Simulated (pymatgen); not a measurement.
# X-ray and neutron powder patterns of CoMoP

CoMoP (space group Pnma, No. 62), a = 5.782 Å, b = 3.713 Å and c = 6.671 Å (computed by DFT). Both patterns were computed from this one structure by kinematic theory, for Ag Kα radiation (0.5609 Å) and neutrons of 1.622 Å (nuclear scattering alone). The axis d doesn’t depend on the wavelength, so lines of the same planes stand at the same place.

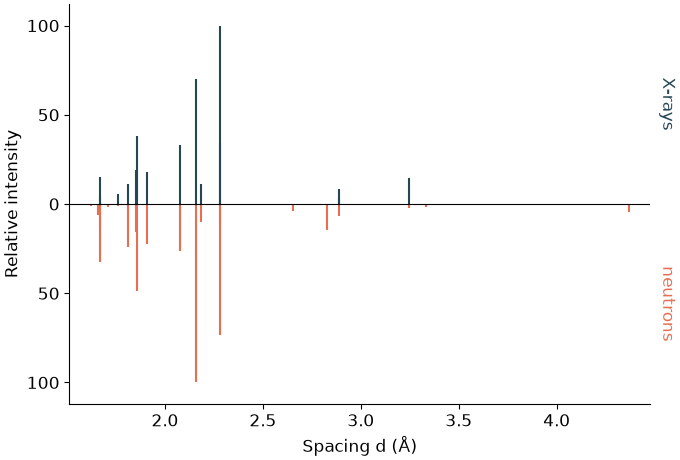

In the range that both cover, (112) (d = 2.280 Å) is the strongest line with X-rays and (211) (d = 2.158 Å) with neutrons. (211) goes from 70 % with X-rays to 100 % with neutrons. (112) goes from 100 % with X-rays to 73 % with neutrons. X-rays scatter from electrons, so Mo with 42 of them outweighs P with 15, and the atoms' scattering falls off towards small d. Neutrons scatter from nuclei, without such a fall-off, and with scattering lengths that have nothing to do with the number of electrons: 6.7 fm for Mo, 2.5 fm for Co and 5.1 fm for P. Both patterns are scaled to their strongest line in the range shown, and some weak lines are left out. The run says nothing on whether this crystal structure is the stable one.

Wall times of the underlying runs (pymatgen, CoMoP), all on 1 thread of Arm Neoverse V1, shared host:

| run | wall time |
| --- | --- |
| X-ray powder pattern | 1.4 s |
| neutron powder pattern | 1.4 s |
